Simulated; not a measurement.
**PtS2: single-point calculation**

The run: single-point calculation of PtS2 (P-1, 3 atoms in the cell). Method and program: DFT PBE+D3(BJ), scalar-relativistic, plane waves, PAW, PAW set soft_1, no spin polarisation.

The structure derives from an entry of the Crystallography Open Database. Figures and captions count atoms from 1; the log counts them from 0 in places.

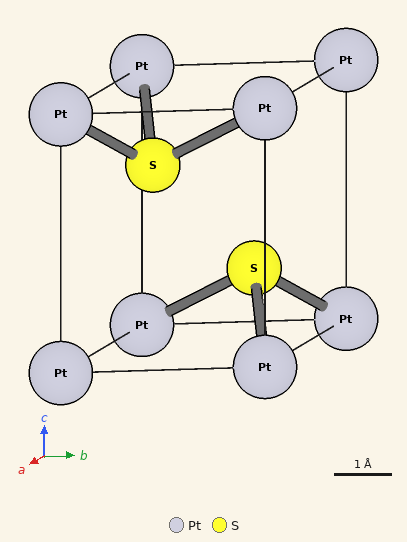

Figure 1. The structure as given in the input (ball-and-stick view of the cell of the calculation, seen slightly off an axis).

Input file:
```yaml
crystal:
  lattice:
    - [3.6431149122, 0.0, 0.0]
    - [-1.8215574561, 3.1550300629, 0.0]
    - [0.0, 0.0, 4.7407015067]
  atoms:
    - { symbol: Pt, position: [0.0, 0.0, 0.0] }
    - { symbol: S, position: [0.2949327, 0.6666666667, 0.2587415406] }
    - { symbol: S, position: [0.7050673, 0.3333333333, 0.7412584594] }
basis:
  ecutwfc: 420
kpoints:
  mp_grid: { grid: [12, 12, 8] }
hamiltonian:
  xc: pbe
  pseudopotentials: { kind: paw, paw: { folder: soft_1 } }
  dispersion: d3bj
scf:
  occupations: { method: gaussian, width: 0.03 }
output:
  forces: true
  stress: true
  eigenvalues: true
  write_density: true
  write_potential: true
  elf: true
  volumetric_format: npy
```

Hardware: 1 thread of AMD EPYC (Zen 5), 64 GiB of memory available, shared host.

Command:
```bash
dft run input.yaml --threads 1 --pin off --max-ram 2048MiB --backend cpu --events-out ev --progress --plain --runs-dir out
```

The program's output:
```
Engine: dft, x86_64-unknown-linux-gnu
Pseudopotentials: kind: paw
Pseudopotential: Pt, paw, valence charge 18, recommended cutoff 420 eV (normal), [file]
Pseudopotential: S, paw, valence charge 6, recommended cutoff 420 eV (normal), [file]
Functional definition: PBE
  parameter kappa = 0.804
  parameter beta = 0.06672455060314922
  exchange = pbe_x(kappa = kappa, mu = beta*pi^2/3)
  correlation = pbe_c(beta = beta)
Crystal: 3 atoms, lattice volume = 54.490 Å³
Basis set: ecut = 420 eV, 1023 PW (Γ), exchange–correlation on 50×50×64 points (8 copies of the dense FFT grid, shifted against one another)
Bands: 19, of which v1, the nominal top of the filled ones, is band 15 counted from 1 (14 counted from 0)
Symmetry: 2 space group operations
Space group: P-1 (ITA 2), of the structure as read, at distance tolerance 3.8e-5 Å
k-points: 580 of 1152
Non-local potential: Pt, projectors of the file, l = 0: 3, l = 1: 2, l = 2: 2, l = 3: 1
Non-local potential: S, projectors of the file, l = 0: 2, l = 1: 2, l = 2: 1
PAW form: soft (Blöchl's): semilocal exchange-correlation on the pseudo side does not see the compensation charge
PAW one-centre angular grid: Pt, 590 points (default); XC on 64 Gauss nodes
PAW one-centre angular grid: S, 110 points (default); XC on 64 Gauss nodes
Initial density: superposition of atomic densities (chi_scale 0.1, normalization cell, long waves kept (reshape's long-wave potential 0.01 eV rms))
Initial wavefunctions: pseudopotential atomic-orbital guess
Functional: x = pbe(κ = 0.804, μ = 0.2195149727645171), c = pbe(β = 0.06672455060314922)
SCF iter   1: F=—  HF=-14331.417609 eV  |F-HF|=—  |Δ(HF+E_count)|=         —  Δρ=7.47e-2  dr2=2.71e0  ethr=3.10e-3  ⟨swp⟩=6.4  Hψ=61863  notcnv=0
preconditioner: auto → Resta (q_TF=auto, 2.470 Å⁻¹)  ε∞=7.5  [insulator: Δε(μ)=0.463 eV  Ē_g=9.272 eV  σ=0.030 eV  W_gap=1.00  n_scr=20 (ndim 8)  ℏωp=23.6 eV  f_vac=0.000  D(μ)=0.00/eV (n_scr^D=0)  ε∞_Penn≈7.5]
SCF iter   2: F=—  HF=-14331.023683 eV  |F-HF|=—  |Δ(HF+E_count)|=   3.94e-1  Δρ=3.52e-2  dr2=5.47e-1  ethr=3.10e-3  ⟨swp⟩=2.4  Hψ=19425  notcnv=0
SCF iter   3: F=—  HF=-14330.940466 eV  |F-HF|=—  |Δ(HF+E_count)|=   8.32e-2  Δρ=4.81e-3  dr2=7.15e-3  ethr=1.82e-3  ⟨swp⟩=2.6  Hψ=17301  notcnv=0
SCF iter   4: F=—  HF=-14330.941863 eV  |F-HF|=—  |Δ(HF+E_count)|=   1.40e-3  Δρ=8.13e-4  dr2=3.71e-4  ethr=2.38e-5  ⟨swp⟩=2.6  Hψ=26083  notcnv=0  defer=1
SCF iter   5: F=—  HF=-14330.942030 eV  |F-HF|=—  |Δ(HF+E_count)|=   1.67e-4  Δρ=3.02e-4  dr2=6.44e-5  ethr=1.24e-6  ⟨swp⟩=2.0  Hψ=18821  notcnv=0  defer=1
SCF iter   6: F=—  HF=-14330.942042 eV  |F-HF|=—  |Δ(HF+E_count)|=   1.17e-5  Δρ=5.37e-5  dr2=2.16e-6  ethr=2.15e-7  ⟨swp⟩=2.2  Hψ=17184  notcnv=0  defer=1
SCF iter   7: F=-14330.942045 eV  HF=-14330.942045 eV  |F-HF|=8.91e-8  |Δ(HF+E_count)|=   3.12e-6  Δρ=8.92e-6  dr2=5.53e-8  ethr=3.33e-10  ⟨swp⟩=9.9  Hψ=92810  notcnv=0
SCF 1 converged in 7 iterations: F = -14330.942045 eV  dr2 = 5.53e-8
  greatest PAW one-centre occupation: 1.000 electrons in one spin orbital (limit 2), on the Pt atom at site 0 (counted from 0), in its partial waves of l = 0
```

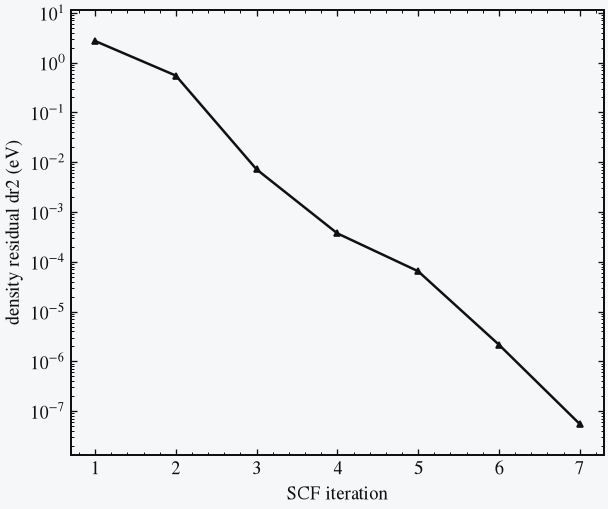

Figure 2. Convergence of the self-consistent field: density residual dr2 against the SCF iteration. The residual falls at every step.

```
SCF converged after 7 iterations
Free energy (F): -14330.942045 eV
Harris-Foulkes:  -14330.942045 eV  (|F-HF|=8.91e-8)
Internal energy: -14330.941914 eV  (E = F + TS)
E sigma→0 (E₀):  -14330.941980 eV
Entropy (-TS):   -0.000131 eV (-0.044 meV/atom)
Fermi energy:    11.368723 eV
--- Per-component energies (eV) ---
  E_band       = -308.857041
  E_kinetic    = 803.870802
  E_local      = -2825.755713  (includes V_loc(G=0)·N_el)
  E_nonlocal   = 272.094636
  E_hartree    = 1106.183339
  E_xc         = -408.777577
  E_vxc        = -435.098137  (∫ρ·V_xc dr)
  E_paw        = -10700.329929  (= ΣΔE_a)
  E_vpaw       = -336.329885  (= ΣTr[D̂ρ^β])
  E_aug_tail   = 0.001144  (compensation charges beyond the density's cutoff)
  E_ewald      = -2576.941893
  E_disp       = -1.286723  (pairwise vdW)
  E_smearing   = -0.000131  (= −TS)
  E_closure    = -0.000000  (closes the sum)
  Σ components = -14330.942045   (vs F -14330.942045, Δ=0.00e0)
--- Forces (eV/Å), atoms counted from 1 ---
  atom   1  Pt     0.00000000     0.00000000     0.00000000
  atom   2  S      1.13648423    -0.19228742    -0.23510032
  atom   3  S     -1.13648423     0.19228742     0.23510032
  max |Σ_I F_I| component: 0.00e0 eV/Å
--- Stress (GPa, compression-positive) ---
       -4.932207      -2.746076       6.842552
       -2.746076      -6.509420      -1.269750
        6.842553      -1.269750      -3.017651
  P = ⅓ Tr σ = -4.8198 GPa (-48.198 kbar)
--- Band table (eV; the first three rows and the last of 580) ---
  k-point 0: bands = ["-88.2358", "-42.4781", "-42.3273", "-42.2562", "-4.0791", "-0.9048", "4.1858", "4.6749", "5.0004", "7.4690", "7.6150", "9.1023", "9.5129", "10.3393", "11.5565", "12.1578", "13.0621", "15.2555", "16.1247"]
  k-point 1: bands = ["-88.2358", "-42.4781", "-42.3273", "-42.2562", "-4.0092", "-1.0908", "4.4086", "4.6887", "5.0235", "7.4612", "7.6067", "9.0693", "9.4973", "10.1828", "11.2390", "12.3678", "13.1494", "15.4209", "16.4201"]
  k-point 2: bands = ["-88.2358", "-42.4781", "-42.3273", "-42.2563", "-3.8091", "-1.5391", "4.6458", "4.9470", "5.1764", "7.4452", "7.5881", "8.9337", "9.4549", "9.8801", "10.5921", "12.7920", "13.3687", "15.8688", "17.0656"]
  k-point 579: bands = ["-88.2355", "-42.4925", "-42.3299", "-42.2571", "-2.3005", "-1.7613", "3.9057", "5.6115", "5.8185", "6.2838", "7.9083", "7.9980", "8.3924", "8.4544", "9.6900", "11.8986", "12.8934", "16.7561", "16.8492"]
```

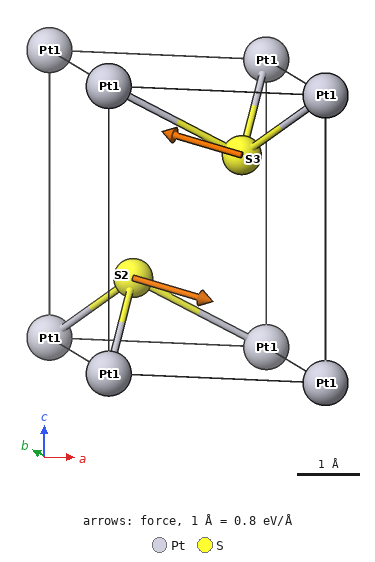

Figure 3. Forces on the atoms as orange arrows (ball-and-stick view of the cell of the calculation, seen slightly off an axis; atoms are numbered from 1 in the order of the input). The largest act on S2, S3 (1.18 eV/Å). The geometry is not a stationary point of this energy.

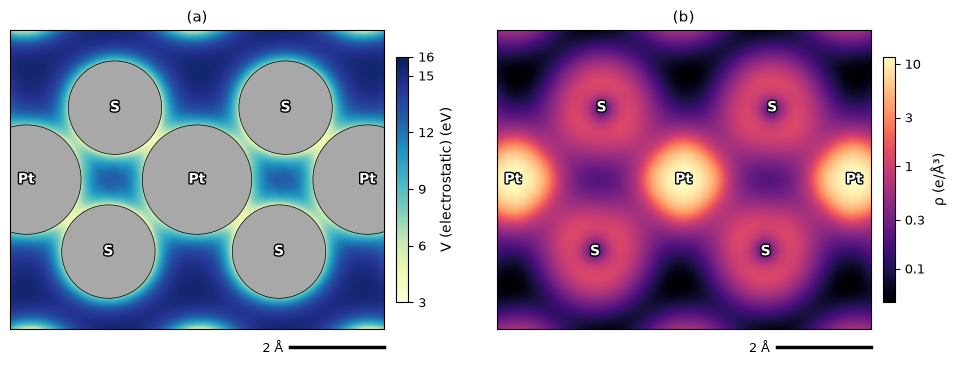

Figure 4. (a) electrostatic potential (local pseudopotential plus Hartree) felt by an electron; (b) valence electron density on the (101̄) plane of the conventional cell. Grey discs, where drawn, cover atomic cores. The section cuts through Pt and S sites. Pt–S (2.33 Å): the density is about 0.74 e/Å³ at the midpoint. Pt–S (2.44 Å): ρ at the midpoint is about 0.61 e/Å³. Away from the nuclei the density in this plane falls to 0.05 e/Å³ at its lowest. Outside the cores the potential energy rises away from the atoms and is highest about 1.8 Å from the nearest atoms; outside the discs it spans about 12 eV, and its zero is arbitrary. Core electrons are frozen (PAW), so the fields are smoothed inside the atomic spheres.

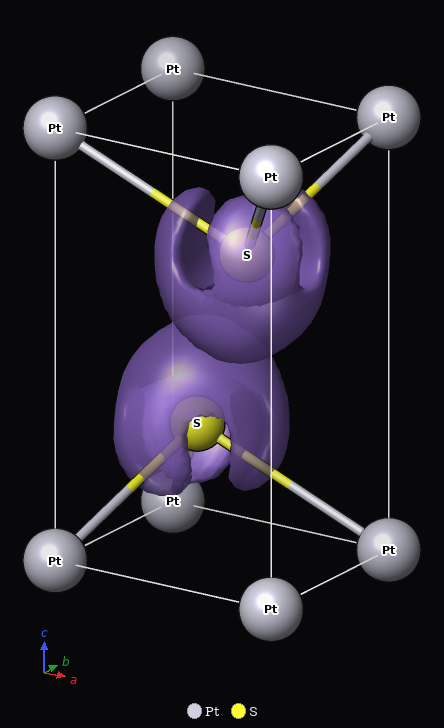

Figure 5. Isosurface of the electron localisation function at 0.8 (purple), seen slightly off an axis. Only the valence region is drawn (cores and ρ < 0.01 e/Å³ removed). Sticks mark near contacts. The outline is the cell set on symmetry axes. Along the contacts the grid gives the following. Pt–S (2.33 Å): the ELF is about 0.45 at the midpoint. Pt–S (2.44 Å): the ELF is about 0.45 at the midpoint.

Results in brief:

- outcome: converged
- space group (tolerance 0.01 Å): P-1 (2)
- electrons treated: 30
- free energy: −14330.9420 eV
- Fermi energy: 11.369 eV
- gap on the k-point mesh: none (metallic)
- pressure: −4.82 GPa
- largest force (length of the vector): 1.176 eV/Å
- wall time: 14 s
- peak memory: 0.7 GiB

Notes:

Spin–orbit coupling is left out, which matters for Pt.
